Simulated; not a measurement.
Single-point calculation, with input and output: Ti5Al2C3

Ti5Al2C3 (R-3m, 10 atoms in the cell), computed with DFT PBE, scalar-relativistic, plane waves, PAW, no spin polarisation.

The structure derives from a Materials Project entry.

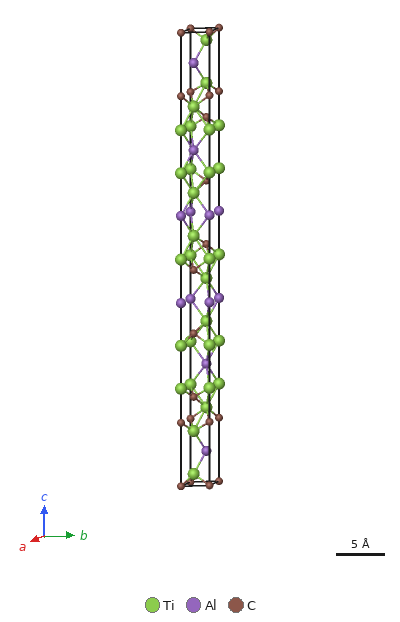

*The input geometry (ball-and-stick view of the cell 3 times as large as that of the calculation, set on its symmetry axes, seen slightly off an axis).*

Summary:

- outcome: converged
- space group (tolerance 0.01 Å): R-3m (166)
- electrons treated: 78
- free energy: −14333.7142 eV
- Fermi energy: 11.899 eV
- gap on the k-point mesh: none (metallic)
- pressure: 0.34 GPa
- largest force (length of the vector): 0.172 eV/Å
- hardware: 2 threads of AMD EPYC (Zen 5), 32 GiB of memory available, shared host
- wall time: 44 s (CPU time 87 s)
- peak memory: 1.2 GiB

Input file:
```yaml
crystal:
  lattice:
    - [-1.5365681492, 2.6614141037, 0.0]
    - [-3.0731362984, 0.0, 0.0]
    - [-1.5365681492, 0.8871380346, 16.2062720596]
  atoms:
    - { symbol: Ti, position: [0.5, 0.5, 0.5] }
    - { symbol: Ti, position: [0.215194, 0.215194, 0.354418] }
    - { symbol: Ti, position: [0.309849, 0.309849, 0.070453] }
    - { symbol: Ti, position: [0.690151, 0.690151, 0.929547] }
    - { symbol: Ti, position: [0.784806, 0.784806, 0.645582] }
    - { symbol: Al, position: [0.403902, 0.403902, 0.788294] }
    - { symbol: Al, position: [0.596098, 0.596098, 0.211706] }
    - { symbol: C, position: [0.139978, 0.139978, 0.580066] }
    - { symbol: C, position: [0.860022, 0.860022, 0.419934] }
    - { symbol: C, position: [0.0, 0.0, 0.0] }
basis:
  ecutwfc: 500
  fft_grid_basis: typed
kpoints:
  mp_grid: { grid: [12, 12, 12] }
hamiltonian:
  xc: pbe
scf:
  occupations: { method: gaussian, width: 0.05 }
output:
  forces: true
  stress: true
  eigenvalues: true
  bader: true
  write_density: true
  volumetric_format: npy
  elf: true
```

Launched with:
```bash
dft run input.yaml --threads 2 --pin off --max-ram 4096MiB --backend cpu --events-out ev --progress --plain --runs-dir out
```

The program's output:
```
Engine: dft, x86_64-unknown-linux-gnu
Pseudopotentials: kind: paw
Pseudopotential: Ti, paw, valence charge 12, recommended cutoff 420 eV (normal), Ti.paw
Pseudopotential: Al, paw, valence charge 3, recommended cutoff 420 eV (normal), Al.paw
Pseudopotential: C, paw, valence charge 4, recommended cutoff 420 eV (normal), C.paw
Functional definition: PBE
  parameter kappa = 0.804
  parameter beta = 0.06672455060314922
  exchange = pbe_x(kappa = kappa, mu = beta*pi^2/3)
  correlation = pbe_c(beta = beta)
Crystal: 10 atoms, lattice volume = 132.549 Å³
Basis set: ecut = 500 eV, 3413 PW (Γ), exchange–correlation on 48×48×240 points (8 copies of the dense FFT grid, shifted against one another)
Bands: 49, of which v1, the nominal top of the filled ones, is band 39 counted from 1 (38 counted from 0)
Symmetry: 12 space group operations
Space group: R-3m (ITA 166), of the structure as read, at distance tolerance 5.1e-5 Å
k-points: 189 of 1728
Non-local potential: Ti, projectors of the file, l = 0: 3, l = 1: 2, l = 2: 3, l = 3: 1
Non-local potential: Al, projectors of the file, l = 0: 2, l = 1: 2, l = 2: 1
Non-local potential: C, projectors of the file, l = 0: 2, l = 1: 2, l = 2: 1
PAW form: soft (Blöchl's): semilocal exchange-correlation on the pseudo side does not see the compensation charge
PAW one-centre angular grid: Ti, 590 points (default); XC on 64 Gauss nodes
PAW one-centre angular grid: Al, 110 points (default); XC on 64 Gauss nodes
PAW one-centre angular grid: C, 110 points (default); XC on 64 Gauss nodes
Initial density: superposition of atomic densities (neutral atoms: chi_scale 0, normalization atom), corrected by the library's trained network
Initial wavefunctions: pseudopotential atomic-orbital guess
Functional: x = pbe(κ = 0.804, μ = 0.2195149727645171), c = pbe(β = 0.06672455060314922)
SCF iter   1: F=—  HF=-14333.718450 eV  |F-HF|=—  |Δ(HF+E_count)|=         —  Δρ=3.46e-3  dr2=3.96e-2  ethr=1.77e-3  ⟨swp⟩=5.4  Hψ=36680  notcnv=0  defer=52
preconditioner: auto → Kerker (q_TF=auto, 2.498 Å⁻¹)  [metal: Δε(μ)=0.002 eV  Ē_g=5.684 eV  σ=0.050 eV  W_gap=0.02  n_scr=36 (ndim 8)  ℏωp=19.9 eV  f_vac=0.000  D(μ)=4.35/eV (n_scr^D=30)]
SCF iter   2: F=—  HF=-14333.715019 eV  |F-HF|=—  |Δ(HF+E_count)|=   3.43e-3  Δρ=1.48e-3  dr2=1.46e-2  ethr=5.08e-5  ⟨swp⟩=1.9  Hψ=12096  notcnv=0  defer=456
SCF iter   3: F=—  HF=-14333.714366 eV  |F-HF|=—  |Δ(HF+E_count)|=   6.53e-4  Δρ=4.86e-4  dr2=3.01e-3  ethr=1.87e-5  ⟨swp⟩=1.3  Hψ=8498  notcnv=0  defer=456
SCF iter   4: F=—  HF=-14333.714218 eV  |F-HF|=—  |Δ(HF+E_count)|=   1.48e-4  Δρ=1.91e-4  dr2=3.81e-4  ethr=3.86e-6  ⟨swp⟩=1.4  Hψ=8647  notcnv=0  defer=456
SCF iter   5: F=—  HF=-14333.714198 eV  |F-HF|=—  |Δ(HF+E_count)|=   2.09e-5  Δρ=6.68e-5  dr2=3.85e-5  ethr=4.88e-7  ⟨swp⟩=2.0  Hψ=10234  notcnv=0  defer=456
SCF iter   6: F=—  HF=-14333.714190 eV  |F-HF|=—  |Δ(HF+E_count)|=   7.77e-6  Δρ=2.25e-5  dr2=2.87e-6  ethr=4.94e-8  ⟨swp⟩=1.8  Hψ=9315  notcnv=0  defer=455
SCF iter   7: F=—  HF=-14333.714190 eV  |F-HF|=—  |Δ(HF+E_count)|=   2.29e-7  Δρ=8.40e-6  dr2=5.59e-7  ethr=3.67e-9  ⟨swp⟩=2.0  Hψ=11080  notcnv=0  defer=455
SCF iter   8: F=-14333.714189 eV  HF=-14333.714190 eV  |F-HF|=1.46e-8  |Δ(HF+E_count)|=   3.55e-8  Δρ=2.76e-6  dr2=1.93e-8  ethr=1.28e-10  ⟨swp⟩=9.0  Hψ=36051  notcnv=0
SCF 1 converged in 8 iterations: F = -14333.714189 eV  dr2 = 1.93e-8
  greatest PAW one-centre occupation: 0.999 electrons in one spin orbital (limit 2), on the Ti atom at site 0 (counted from 0), in its partial waves of l = 0
SCF converged after 8 iterations
Free energy (F): -14333.714189 eV
Harris-Foulkes:  -14333.714190 eV  (|F-HF|=1.46e-8)
Internal energy: -14333.707940 eV  (E = F + TS)
E sigma→0 (E₀):  -14333.711065 eV
Entropy (-TS):   -0.006250 eV (-0.625 meV/atom)
Fermi energy:    11.898568 eV
--- Per-component energies (eV) ---
  E_band       = -767.888815
  E_kinetic    = 1678.816922
  E_local      = -7644.401633  (includes V_loc(G=0)·N_el)
  E_nonlocal   = 132.817829
  E_hartree    = 3397.560969
  E_xc         = -717.081278
  E_vxc        = -854.671927  (∫ρ·V_xc dr)
  E_paw        = -6466.267281  (= ΣΔE_a)
  E_vpaw       = -875.569863  (= ΣTr[D̂ρ^β])
  E_aug_tail   = 0.000452  (compensation charges beyond the density's cutoff)
  E_ewald      = -4715.153919
  E_smearing   = -0.006250  (= −TS)
  E_closure    = 0.000000  (closes the sum)
  Σ components = -14333.714189   (vs F -14333.714189, Δ=0.00e0)
--- Forces (eV/Å), atoms counted from 1 ---
  atom   1  Ti     0.00000000     0.00000000     0.00000000
  atom   2  Ti    -0.00000000    -0.00000000    -0.17242952
  atom   3  Ti    -0.00000000     0.00000000     0.05226416
  atom   4  Ti     0.00000000    -0.00000000    -0.05226416
  atom   5  Ti     0.00000000     0.00000000     0.17242952
  atom   6  Al    -0.00000000    -0.00000000    -0.00975185
  atom   7  Al     0.00000000     0.00000000     0.00975185
  atom   8  C     -0.00000000    -0.00000000    -0.12314839
  atom   9  C      0.00000000     0.00000000     0.12314839
  atom  10  C      0.00000000     0.00000000     0.00000000
  max |Σ_I F_I| component: 8.56e-17 eV/Å
--- Stress (GPa, compression-positive) ---
        0.310670       0.000000       0.000000
        0.000000       0.310670       0.000000
        0.000000       0.000000       0.386364
  P = ⅓ Tr σ = 0.3359 GPa (3.359 kbar)
--- Band table (eV; the first three rows and the last of 189) ---
  k-point 0: bands = ["-44.7004", "-44.6393", "-44.6226", "-44.6018", "-44.5673", "-21.2328", "-21.1691", "-20.9824", "-20.7862", "-20.7804", "-20.7804", "-20.7663", "-20.7127", "-20.7127", "-20.7011", "-20.7011", "-20.7006", "-20.7006", "-20.6496", "-20.6496", "0.0946", "0.7695", "1.5106", "4.2396", "4.3553", "6.5819", "7.0031", "8.9559", "9.1717", "9.1717", "9.5977", "9.5977", "9.8637", "10.3622", "10.3622", "10.6750", "12.4503", "12.6028", "12.6028", "12.6400", "12.8155", "12.8155", "13.6381", "13.6381", "13.7262", "13.7262", "13.7327", "13.7327", "14.5710"]
  k-point 1: bands = ["-44.7004", "-44.6393", "-44.6226", "-44.6018", "-44.5673", "-21.2328", "-21.1691", "-20.9824", "-20.7862", "-20.7804", "-20.7804", "-20.7663", "-20.7127", "-20.7127", "-20.7011", "-20.7011", "-20.7006", "-20.7006", "-20.6496", "-20.6496", "0.0946", "0.7694", "1.5109", "4.2266", "4.3700", "6.5647", "7.0233", "8.9397", "9.1717", "9.1717", "9.5977", "9.5977", "9.8851", "10.3622", "10.3622", "10.6638", "12.4539", "12.6028", "12.6028", "12.6376", "12.8155", "12.8155", "13.6382", "13.6382", "13.7240", "13.7240", "13.7347", "13.7347", "14.5707"]
  k-point 2: bands = ["-44.7004", "-44.6393", "-44.6226", "-44.6018", "-44.5673", "-21.2328", "-21.1691", "-20.9824", "-20.7862", "-20.7804", "-20.7804", "-20.7663", "-20.7127", "-20.7127", "-20.7011", "-20.7011", "-20.7006", "-20.7006", "-20.6496", "-20.6496", "0.0947", "0.7690", "1.5115", "4.2001", "4.4009", "6.5236", "7.0729", "8.8974", "9.1717", "9.1717", "9.5977", "9.5977", "9.9436", "10.3622", "10.3622", "10.6308", "12.4645", "12.6029", "12.6029", "12.6307", "12.8154", "12.8154", "13.6386", "13.6386", "13.7203", "13.7203", "13.7382", "13.7382", "14.5699"]
  k-point 188: bands = ["-44.6275", "-44.5706", "-44.5706", "-44.5524", "-44.5524", "-21.1011", "-21.1011", "-21.0854", "-21.0268", "-21.0268", "-21.0094", "-20.9610", "-20.9610", "-20.9430", "-20.8482", "-20.8434", "-20.8434", "-20.8004", "-20.7845", "-20.7845", "2.3163", "2.3431", "2.3431", "7.5213", "8.1342", "8.1343", "8.2396", "8.2396", "8.6317", "9.1510", "9.2360", "9.3243", "9.6530", "9.6762", "10.3322", "10.6760", "10.7374", "10.7415", "11.1552", "11.1841", "12.0322", "12.5330", "13.6589", "13.7441", "13.9672", "13.9893", "14.2390", "14.4361", "14.6386"]
--- Bader charges: 10 sites ---
  site symbol  charge [e]  shift [e]
     0     Ti      1.6473     0.0008
     1     Ti      1.3802     0.0001
     2     Ti      1.3471     0.0001
     3     Ti      1.3471     0.0001
     4     Ti      1.3802     0.0001
     5     Al     -0.7078     0.0001
     6     Al     -0.7078     0.0001
     7      C     -1.8589     0.0003
     8      C     -1.8589     0.0003
     9      C     -1.9686     0.0004
  estimated error of the sums over rays = 7.1e-4 e
```

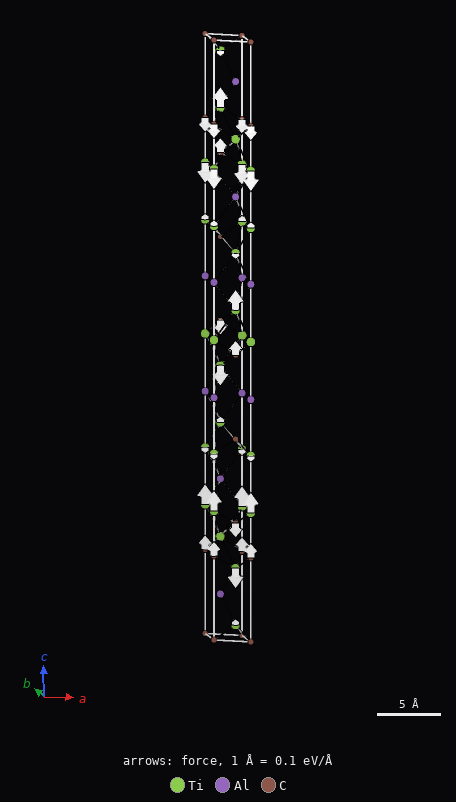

*Forces on the atoms as white arrows (ball-and-stick view of the cell 3 times as large as that of the calculation, set on its symmetry axes, seen slightly off an axis); the smallest are left out.*

The largest act on Ti2, Ti5 (0.17 eV/Å); C8, C9 (0.12 eV/Å); Ti3, Ti4 (0.05 eV/Å). Atoms are counted from 1 in the order of the input and aren't labelled in the picture. The geometry is not a stationary point of this energy.

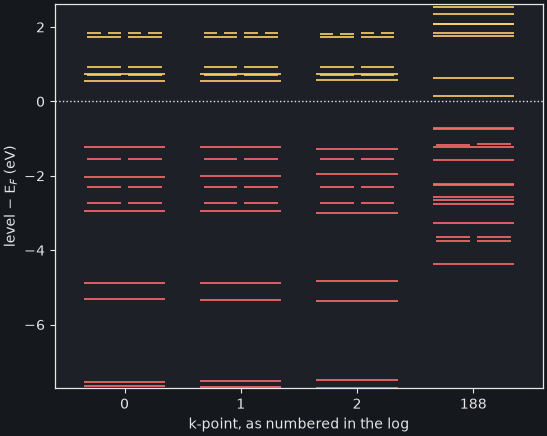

*Kohn–Sham levels near the Fermi level (dotted) at the few k-points that the log prints; levels within 0.02 eV of each other stand side by side.*

The system is metallic on the full mesh.
